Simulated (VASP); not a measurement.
# How strain moves the gap of TiO2 (Rutile), part 2 of 4

How do the gap and the pressure of TiO2 (Rutile) answer to a change of volume or shape? All runs use PBE. Left out of this account: 1 further run (self-consistent run: a reference on another mesh). The start is a cell from a database of measured crystal structures.

VASP 6.6.1; PBE; plane waves and PAW (Ti_sv, O).

So far, least gap on mesh and path (eV): step 2 (bands, cell as listed) 1.87.

### 3. Bands, volume times 1.04

The cell is expanded evenly, with fractional positions held.

The input, INCAR:

```
SYSTEM = TiO2
PREC = Accurate
ENCUT = 520
EDIFF = 1E-06
NELM = 100
ISMEAR = -1
SIGMA = 0.05
LREAL = .FALSE.
ALGO = Normal
GGA = PE
NBANDS = 40
LASPH = .TRUE.
LORBIT = 11
LWAVE = .FALSE.
LCHARG = .FALSE.
KPAR = 4
```

The input, POSCAR:

```
TiO2
1.0
    4.6526306142      0.0000000000      0.0000000000
    0.0000000000      4.6526306142      0.0000000000
    0.0000000000      0.0000000000      2.9963176209
Ti O
2 4
Direct
    0.0000000000      0.0000000000      0.0000000000
    0.5000000000      0.5000000000      0.5000000000
    0.3049600000      0.3049600000      0.0000000000
    0.1950400000      0.8049600000      0.5000000000
    0.6950400000      0.6950400000      0.0000000000
    0.8049600000      0.1950400000      0.5000000000
```

The input, KPOINTS:

```
Automatic mesh
0
Gamma
5 5 8
0 0 0
```

The input, KPOINTS_OPT:

```
Line mode
16
Line-mode
Reciprocal
  0.00000000   0.00000000   0.00000000 GAMMA
  0.00000000   0.50000000   0.00000000 X

  0.00000000   0.50000000   0.00000000 X
  0.50000000   0.50000000   0.00000000 M

  0.50000000   0.50000000   0.00000000 M
  0.00000000   0.00000000   0.00000000 GAMMA

  0.00000000   0.00000000   0.00000000 GAMMA
  0.00000000   0.00000000   0.50000000 Z

  0.00000000   0.00000000   0.50000000 Z
  0.00000000   0.50000000   0.50000000 R

  0.00000000   0.50000000   0.50000000 R
  0.50000000   0.50000000   0.50000000 A

  0.50000000   0.50000000   0.50000000 A
  0.00000000   0.00000000   0.50000000 Z

  0.00000000   0.50000000   0.00000000 X
  0.00000000   0.50000000   0.50000000 R

  0.50000000   0.50000000   0.00000000 M
  0.50000000   0.50000000   0.50000000 A
```

Potentials, in the order of the species: Ti_sv and O (PBE family, release 64).

The run is started by

```
$ mpirun -np 4 vasp_std
```

What it wrote:

```text
[... set-up lines as in an earlier step ...]
 entering main loop
       N       E                     dE             d eps       ncg     rms          rms(c)
DAV:   1     0.619076326606E+03    0.61908E+03   -0.23205E+04  2400   0.141E+03
DAV:   2     0.112051263054E+02   -0.60787E+03   -0.55014E+03  2520   0.440E+02
DAV:   3    -0.669714069386E+02   -0.78177E+02   -0.76605E+02  3120   0.157E+02
DAV:   4    -0.713640941928E+02   -0.43927E+01   -0.43695E+01  3488   0.326E+01
DAV:   5    -0.715083468460E+02   -0.14425E+00   -0.14424E+00  2976   0.459E+00    0.302E+01
DAV:   6    -0.546259994828E+02    0.16882E+02   -0.40155E+01  3136   0.717E+01    0.125E+01
DAV:   7    -0.540485554735E+02    0.57744E+00   -0.78628E+00  2832   0.286E+01    0.919E+00
DAV:   8    -0.540734188696E+02   -0.24863E-01   -0.49580E-01  2920   0.372E+00    0.853E+00
DAV:   9    -0.544330456325E+02   -0.35963E+00   -0.18889E+00  3504   0.162E+01    0.844E+00
DAV:  10    -0.538383117391E+02    0.59473E+00   -0.44176E-01  3128   0.660E+00    0.417E+00
DAV:  11    -0.536851960292E+02    0.15312E+00   -0.21037E-01  3200   0.355E+00    0.187E+00
DAV:  12    -0.536881557583E+02   -0.29597E-02   -0.33307E-02  2592   0.164E+00    0.135E+00
DAV:  13    -0.536734342129E+02    0.14722E-01   -0.86913E-03  3472   0.789E-01    0.823E-01
DAV:  14    -0.536694750823E+02    0.39591E-02   -0.44028E-03  2640   0.358E-01    0.490E-01
DAV:  15    -0.536679064267E+02    0.15687E-02   -0.14653E-03  3240   0.193E-01    0.272E-01
DAV:  16    -0.536677347135E+02    0.17171E-03   -0.10060E-04  2984   0.559E-02    0.236E-01
DAV:  17    -0.536673352756E+02    0.39944E-03   -0.42488E-04  2720   0.114E-01    0.122E-01
DAV:  18    -0.536673183610E+02    0.16915E-04   -0.51579E-05  2744   0.477E-02    0.916E-02
DAV:  19    -0.536672677034E+02    0.50658E-04   -0.45955E-05  2704   0.366E-02    0.548E-02
DAV:  20    -0.536672534579E+02    0.14245E-04   -0.22146E-05  2432   0.248E-02    0.266E-02
DAV:  21    -0.536672495890E+02    0.38689E-05   -0.67343E-06  2608   0.141E-02    0.106E-02
DAV:  22    -0.536672491728E+02    0.41624E-06   -0.11089E-06  1328   0.622E-03
   1 F= -.53667249E+02 E0= -.53667249E+02  d E =-.125250E-08
 Start KPOINTS_OPT (optional k-point list driver)
k-point batch [1-30\144]
       N       E                     dE             ncg
DAV:   1     0.987650852356E+03   -0.17793E+05     2400
DAV:   2    -0.160800788827E+05   -0.17068E+05     2480
DAV:   3    -0.182518978956E+05   -0.21718E+04     3216
DAV:   4    -0.183983041568E+05   -0.14641E+03     3496
DAV:   5    -0.184027443851E+05   -0.44402E+01     2776
DAV:   6    -0.184028447140E+05   -0.10033E+00     2968
DAV:   7    -0.184028474351E+05   -0.27210E-02     2864
DAV:   8    -0.184028475309E+05   -0.95843E-04     2792
DAV:   9    -0.184028475358E+05   -0.48501E-05     1720
DAV:  10    -0.184028475361E+05   -0.33084E-06     1608
[...]
k-point batch [121-144\144]
       N       E                     dE             ncg
DAV:   1     0.642519647444E+04   -0.38612E+05     1920
DAV:   2    -0.703093155177E+04   -0.13456E+05     1992
DAV:   3    -0.872765814885E+04   -0.16967E+04     2584
DAV:   4    -0.883660818526E+04   -0.10895E+03     2832
DAV:   5    -0.883995748422E+04   -0.33493E+01     2280
DAV:   6    -0.883999710197E+04   -0.39618E-01     2504
DAV:   7    -0.883999878297E+04   -0.16810E-02     2256
DAV:   8    -0.883999883577E+04   -0.52801E-04     2080
DAV:   9    -0.883999883871E+04   -0.29390E-05     1344
DAV:  10    -0.883999883891E+04   -0.20343E-06     1312
```

Elapsed: 85 s, on 4 MPI ranks of AMD EPYC 7R43, shared host; peak memory 0.9 GiB; 5.6 min of CPU time.

Parts of OUTCAR (step 3):

```text
  LATTYP: Found a simple tetragonal cell.
 ALAT       =     4.6526306142
 C/A-ratio  =     0.6440050521

 Found     30 irreducible k-points:

   ENCUT  =  520.0 eV  38.22 Ry    6.18 a.u.   8.65  8.65  5.57*2*pi/ulx,y,z

   NELECT =      48.0000    total number of electrons

 E-fermi :   5.3201

 k-point     1 :       0.0000    0.0000    0.0000
  band No.  band energies     occupation
    ...
     20       2.5112      2.00000
     21       3.7521      2.00000
     22       4.0230      2.00000
     23       4.0230      2.00000
     24       4.4631      2.00000
     25       6.2380      0.00000
     26       6.5212      0.00000
     27       6.7418      0.00000
     28       6.8235      0.00000
     29       6.8235      0.00000
    ...

 k-point     2 :       0.2000    0.0000    0.0000
  band No.  band energies     occupation
    ...
     20       2.5384      2.00000
     21       3.3721      2.00000
     22       3.5190      2.00000
     23       3.7529      2.00000
     24       4.3227      2.00000
     25       6.4316      0.00000
     26       6.7564      0.00000
     27       6.9650      0.00000
     28       7.0023      0.00000
     29       7.0174      0.00000
    ...

  Total       -0.8626024     -0.8626024     -1.9974751      0.0000000      0.0000000      0.0000000
  in kB      -21.3076833    -21.3076833    -49.3408887      0.0000000      0.0000000      0.0000000
  external PRESSURE =     -30.6520851 kB  Pullay stress =       0.0000000 kB

  energy-cutoff  :      520.00
  volume of cell :       64.86
      direct lattice vectors                 reciprocal lattice vectors
     4.652630614  0.000000000  0.000000000     0.214932171  0.000000000  0.000000000
     0.000000000  4.652630614  0.000000000     0.000000000  0.214932171  0.000000000
     0.000000000  0.000000000  2.996317621     0.000000000  0.000000000  0.333742989

 POSITION                                       TOTAL-FORCE (eV/Angst)
 -----------------------------------------------------------------------------------
      0.00000      0.00000      0.00000         0.000000      0.000000      0.000000
      2.32632      2.32632      1.49816         0.000000      0.000000      0.000000
      1.41887      1.41887      0.00000         0.044618      0.044618     -0.000000
      0.90745      3.74518      1.49816        -0.044618      0.044618     -0.000000
      3.23376      3.23376      0.00000        -0.044618     -0.044618      0.000000
      3.74518      0.90745      1.49816         0.044618     -0.044618      0.000000
 -----------------------------------------------------------------------------------
    total drift:                                0.000000      0.000000     -0.000000

  FREE ENERGIE OF THE ION-ELECTRON SYSTEM (eV)
  ---------------------------------------------------
  free  energy   TOTEN  =       -53.6672491728 eV

  energy  without entropy=      -53.6672491715  energy(sigma->0) =      -53.66724917

 total charge
# of ion       s       p       d       tot
------------------------------------------
    1        2.212   6.275   1.674  10.161
    2        2.212   6.275   1.674  10.161
    3        1.571   3.482   0.000   5.052
    4        1.571   3.482   0.000   5.052
    5        1.571   3.482   0.000   5.052
    6        1.571   3.482   0.000   5.052
--------------------------------------------------
tot         10.706  26.477   3.349  40.531

[... 5 parts as in an earlier step ...]

[... 6 further parts left out ...]
```

Numbers from this step:

```
SCF cycles                        : 22
free energy (TOTEN)               : -53.6672 eV
Fermi energy                      : 5.320 eV
pressure                          : -3.065 GPa
least gap on mesh and path        : 1.775 eV
least direct gap on mesh and path : 1.775 eV
```

The electronic bands at the labelled points (eV, zero at the valence-band top; v1 is the highest filled band, c1 the lowest empty one):

```
    point     v4     v3     v2     v1    c1    c2    c3    c4
        Γ  -0.71  -0.44  -0.44   0.00  1.77  2.06  2.28  2.36
        X  -1.61  -1.61  -0.71  -0.71  2.40  2.40  2.84  2.84
        M  -1.30  -1.30  -1.05  -1.05  1.81  1.81  2.38  2.38
        Γ  -0.71  -0.44  -0.44   0.00  1.77  2.06  2.28  2.36
        Z  -2.23  -2.23  -1.40  -1.40  2.80  2.80  2.98  2.98
        R  -1.97  -1.97  -0.98  -0.98  1.82  1.82  3.00  3.00
        A  -1.21  -1.21  -0.67  -0.67  2.46  2.46  3.02  3.02
        Z  -2.23  -2.23  -1.40  -1.40  2.80  2.80  2.98  2.98
jump to X  -1.61  -1.61  -0.71  -0.71  2.40  2.40  2.84  2.84
        R  -1.97  -1.97  -0.98  -0.98  1.82  1.82  3.00  3.00
jump to M  -1.30  -1.30  -1.05  -1.05  1.81  1.81  2.38  2.38
        A  -1.21  -1.21  -0.67  -0.67  2.46  2.46  3.02  3.02
```

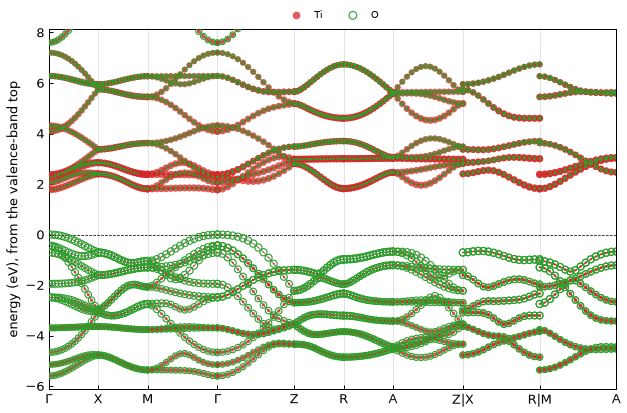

Electronic bands along the path; dots are coloured as in the legend, and their area grows with the weight.

The gap is 1.77 eV, direct at Γ. That is -0.10 eV from the cell as listed. The pressure is -3.07 GPa.

### 4. Bands, volume times 1.08

The cell is expanded evenly, with fractional positions held.

INCAR is that of step 3.

Edit POSCAR of step 3 so:

```diff
@@ -2,5 +2,5 @@
 1.0
-    4.6526306142      0.0000000000      0.0000000000
-    0.0000000000      4.6526306142      0.0000000000
-    0.0000000000      0.0000000000      2.9963176209
+    4.7115309254      0.0000000000      0.0000000000
+    0.0000000000      4.7115309254      0.0000000000
+    0.0000000000      0.0000000000      3.0342497188
 Ti O
```

KPOINTS is that of step 3.

KPOINTS_OPT is that of step 3.

The run is started by

```
$ mpirun -np 4 vasp_std
```

What it wrote:

```text
[... set-up lines as in an earlier step ...]
 entering main loop
       N       E                     dE             d eps       ncg     rms          rms(c)
DAV:   1     0.623983904125E+03    0.62398E+03   -0.23092E+04  2400   0.140E+03
DAV:   2     0.135499119155E+02   -0.61043E+03   -0.55265E+03  2480   0.435E+02
DAV:   3    -0.671283021078E+02   -0.80678E+02   -0.78803E+02  3144   0.156E+02
DAV:   4    -0.716149731279E+02   -0.44867E+01   -0.44623E+01  3544   0.331E+01
DAV:   5    -0.717646721364E+02   -0.14970E+00   -0.14969E+00  2984   0.457E+00    0.292E+01
DAV:   6    -0.547941895530E+02    0.16970E+02   -0.41438E+01  3144   0.704E+01    0.135E+01
DAV:   7    -0.540825200822E+02    0.71167E+00   -0.85323E+00  2896   0.303E+01    0.892E+00
DAV:   8    -0.542578079251E+02   -0.17529E+00   -0.63804E-01  3016   0.407E+00    0.914E+00
DAV:   9    -0.566482419937E+02   -0.23904E+01   -0.81084E+00  3288   0.217E+01    0.175E+01
DAV:  10    -0.564257081760E+02    0.22253E+00   -0.72626E-01  2672   0.485E+00    0.174E+01
DAV:  11    -0.559520588723E+02    0.47365E+00   -0.13036E+00  2792   0.889E+00    0.156E+01
DAV:  12    -0.535795647232E+02    0.23725E+01   -0.32426E+00  3280   0.209E+01    0.230E+00
DAV:  13    -0.536971921803E+02   -0.11763E+00   -0.42504E-01  2816   0.376E+00    0.279E+00
DAV:  14    -0.536400756884E+02    0.57116E-01   -0.17129E-02  3112   0.162E+00    0.200E+00
DAV:  15    -0.535755758857E+02    0.64500E-01   -0.16945E-01  2952   0.347E+00    0.122E+00
DAV:  16    -0.535758884710E+02   -0.31259E-03   -0.78404E-03  3120   0.571E-01    0.133E+00
DAV:  17    -0.535693676493E+02    0.65208E-02   -0.49582E-03  2608   0.371E-01    0.966E-01
DAV:  18    -0.535659208805E+02    0.34468E-02   -0.12889E-03  3520   0.449E-01    0.825E-01
DAV:  19    -0.535648239286E+02    0.10970E-02   -0.10285E-03  3632   0.279E-01    0.693E-01
DAV:  20    -0.535648749592E+02   -0.51031E-04   -0.11984E-04  3016   0.652E-02    0.651E-01
DAV:  21    -0.535644558979E+02    0.41906E-03   -0.28622E-04  2504   0.981E-02    0.484E-01
DAV:  22    -0.535641785777E+02    0.27732E-03   -0.19524E-04  2952   0.100E-01    0.346E-01
DAV:  23    -0.535639814266E+02    0.19715E-03   -0.24882E-04  2880   0.110E-01    0.201E-01
DAV:  24    -0.535639396112E+02    0.41815E-04   -0.61416E-05  3160   0.569E-02    0.109E-01
DAV:  25    -0.535639280344E+02    0.11577E-04   -0.19791E-05  2816   0.311E-02    0.503E-02
DAV:  26    -0.535639251080E+02    0.29263E-05   -0.51776E-06  2808   0.171E-02    0.186E-02
DAV:  27    -0.535639241381E+02    0.96993E-06   -0.13319E-06  1904   0.104E-02
   1 F= -.53563924E+02 E0= -.53563924E+02  d E =-.324214E-08
 Start KPOINTS_OPT (optional k-point list driver)
k-point batch [1-30\144]
       N       E                     dE             ncg
DAV:   1     0.323063382469E+03   -0.20079E+05     2400
DAV:   2    -0.165980129637E+05   -0.16921E+05     2512
DAV:   3    -0.187577530869E+05   -0.21597E+04     3200
DAV:   4    -0.189030772719E+05   -0.14532E+03     3488
DAV:   5    -0.189078377861E+05   -0.47605E+01     2824
DAV:   6    -0.189079445849E+05   -0.10680E+00     3064
DAV:   7    -0.189079475656E+05   -0.29807E-02     2816
DAV:   8    -0.189079477321E+05   -0.16658E-03     2704
DAV:   9    -0.189079477380E+05   -0.58847E-05     1768
DAV:  10    -0.189079477384E+05   -0.39140E-06     1744
[...]
k-point batch [121-144\144]
       N       E                     dE             ncg
DAV:   1     0.625335992673E+04   -0.38604E+05     1920
DAV:   2    -0.715105805351E+04   -0.13404E+05     2032
DAV:   3    -0.883406184153E+04   -0.16830E+04     2584
DAV:   4    -0.894236268417E+04   -0.10830E+03     2848
DAV:   5    -0.894576100753E+04   -0.33983E+01     2240
DAV:   6    -0.894580742885E+04   -0.46421E-01     2576
DAV:   7    -0.894580839344E+04   -0.96459E-03     2264
DAV:   8    -0.894580841348E+04   -0.20038E-04     1976
DAV:   9    -0.894580841441E+04   -0.93818E-06     1360
```

The job ended after 96 s (4 MPI ranks; peak memory 0.91 GiB).

OUTCAR, selected parts (step 4):

```text
  LATTYP: Found a simple tetragonal cell.
 ALAT       =     4.7115309254
 C/A-ratio  =     0.6440050520

 Found     30 irreducible k-points:

   ENCUT  =  520.0 eV  38.22 Ry    6.18 a.u.   8.76  8.76  5.64*2*pi/ulx,y,z

   NELECT =      48.0000    total number of electrons

 E-fermi :   4.9071

 k-point     1 :       0.0000    0.0000    0.0000
  band No.  band energies     occupation
    ...
     20       2.1739      2.00000
     21       3.3770      2.00000
     22       3.6582      2.00000
     23       3.6582      2.00000
     24       4.0928      2.00000
     25       5.7764      0.00000
     26       6.0375      0.00000
     27       6.2520      0.00000
     28       6.3264      0.00000
     29       6.3264      0.00000
    ...

 k-point     2 :       0.2000    0.0000    0.0000
  band No.  band energies     occupation
    ...
     20       2.2035      2.00000
     21       3.0322      2.00000
     22       3.1550      2.00000
     23       3.4062      2.00000
     24       3.9587      2.00000
     25       5.9567      0.00000
     26       6.2604      0.00000
     27       6.4583      0.00000
     28       6.4991      0.00000
     29       6.5075      0.00000
    ...

  Total       -3.7252125     -3.7252125     -5.6925138      0.0000000      0.0000000      0.0000000
  in kB      -88.6107102    -88.6107102   -135.4064207      0.0000000      0.0000000      0.0000000
  external PRESSURE =    -104.2092804 kB  Pullay stress =       0.0000000 kB

  energy-cutoff  :      520.00
  volume of cell :       67.36
      direct lattice vectors                 reciprocal lattice vectors
     4.711530925  0.000000000  0.000000000     0.212245237  0.000000000  0.000000000
     0.000000000  4.711530925  0.000000000     0.000000000  0.212245237  0.000000000
     0.000000000  0.000000000  3.034249719     0.000000000  0.000000000  0.329570765

 POSITION                                       TOTAL-FORCE (eV/Angst)
 -----------------------------------------------------------------------------------
      0.00000      0.00000      0.00000         0.000000     -0.000000      0.000000
      2.35577      2.35577      1.51712         0.000000     -0.000000      0.000000
      1.43683      1.43683      0.00000         0.160676      0.160676     -0.000000
      0.91894      3.79259      1.51712        -0.160676      0.160676      0.000000
      3.27470      3.27470      0.00000        -0.160676     -0.160676      0.000000
      3.79259      0.91894      1.51712         0.160676     -0.160676      0.000000
 -----------------------------------------------------------------------------------
    total drift:                                0.000000      0.000000     -0.000000

  FREE ENERGIE OF THE ION-ELECTRON SYSTEM (eV)
  ---------------------------------------------------
  free  energy   TOTEN  =       -53.5639241381 eV

  energy  without entropy=      -53.5639241349  energy(sigma->0) =      -53.56392414

 total charge
# of ion       s       p       d       tot
------------------------------------------
    1        2.202   6.251   1.636  10.089
    2        2.202   6.251   1.636  10.089
    3        1.569   3.461   0.000   5.030
    4        1.569   3.461   0.000   5.030
    5        1.569   3.461   0.000   5.030
    6        1.569   3.461   0.000   5.030
--------------------------------------------------
tot         10.678  26.347   3.272  40.298

[... 5 parts as in an earlier step ...]

[... 6 further parts left out ...]
```

This step gave:

| Item | Value |
| --- | --- |
| SCF cycles | 27 |
| free energy (TOTEN) | -53.5639 eV |
| Fermi energy | 4.907 eV |
| pressure | -10.42 GPa |
| least gap on mesh and path | 1.683 eV |
| least direct gap on mesh and path | 1.684 eV |

The electronic bands at the labelled points (eV, zero at the valence-band top; v1 is the highest filled band, c1 the lowest empty one):

```
    point     v4     v3     v2     v1    c1    c2    c3    c4
        Γ  -0.72  -0.43  -0.43   0.00  1.68  1.94  2.16  2.23
        X  -1.58  -1.58  -0.68  -0.68  2.27  2.27  2.68  2.68
        M  -1.29  -1.29  -1.04  -1.04  1.71  1.71  2.25  2.25
        Γ  -0.72  -0.43  -0.43   0.00  1.68  1.94  2.16  2.23
        Z  -2.10  -2.10  -1.37  -1.37  2.65  2.65  2.81  2.81
        R  -1.89  -1.89  -0.93  -0.93  1.73  1.73  2.83  2.83
        A  -1.15  -1.15  -0.67  -0.67  2.34  2.34  2.85  2.85
        Z  -2.10  -2.10  -1.37  -1.37  2.65  2.65  2.81  2.81
jump to X  -1.58  -1.58  -0.68  -0.68  2.27  2.27  2.68  2.68
        R  -1.89  -1.89  -0.93  -0.93  1.73  1.73  2.83  2.83
jump to M  -1.29  -1.29  -1.04  -1.04  1.71  1.71  2.25  2.25
        A  -1.15  -1.15  -0.67  -0.67  2.34  2.34  2.85  2.85
```

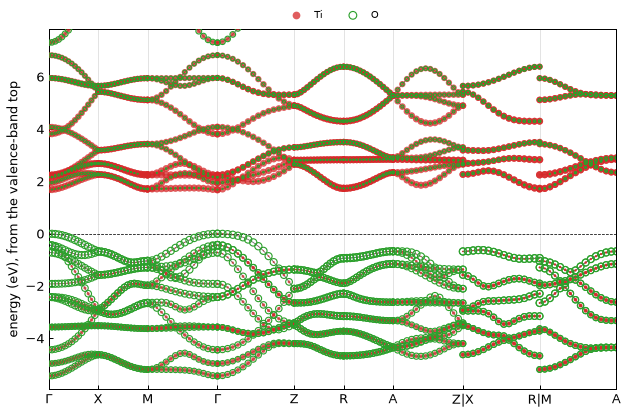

Electronic bands along the path; dots are coloured as in the legend, and their area grows with the weight.

Force by atom:

```
atom  x (eV/Å)  y (eV/Å)  z (eV/Å)   size
 Ti1     0.000     0.000     0.000  0.000
 Ti2     0.000     0.000     0.000  0.000
  O3     0.161     0.161     0.000  0.227
  O4    -0.161     0.161     0.000  0.227
  O5    -0.161    -0.161     0.000  0.227
  O6     0.161    -0.161     0.000  0.227
```

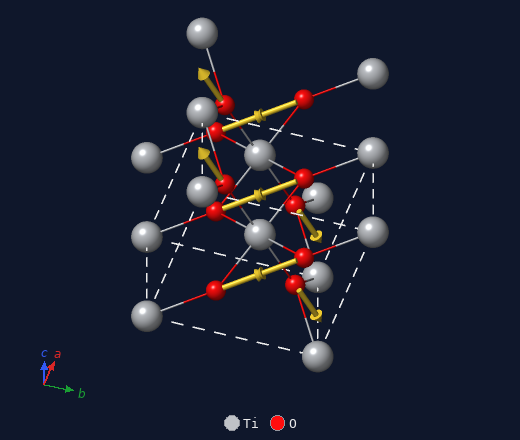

Force as arrows, the longest 0.227 eV/Å. 1×1×2 cells are drawn. Some periodic images of atoms are drawn too.

The gap is 1.68 eV, direct at Γ. That is -0.19 eV from the cell as listed. The pressure is -10.42 GPa.

(Continued in part 3 of 4.)

[Lines on the potential files, build, host, timing and source positions are cut from VASP's logs without a mark.]

[Logs are printed without paths, hosts, clocks, repeated set-up lines and the standing remarks that a program may print on its own settings, such as how far it seeks lower states.]

[Hosts, paths, dates, database ids (printed as entryN), source tags and the programs' standing remarks are cut or masked in the printed files.]

[A measured line is paired with the nearest computed mode of its activity, which favours agreement.]

[In band tables of VASP the shares of atoms and orbitals are scaled to a sum of 1 inside the atoms' spheres.]
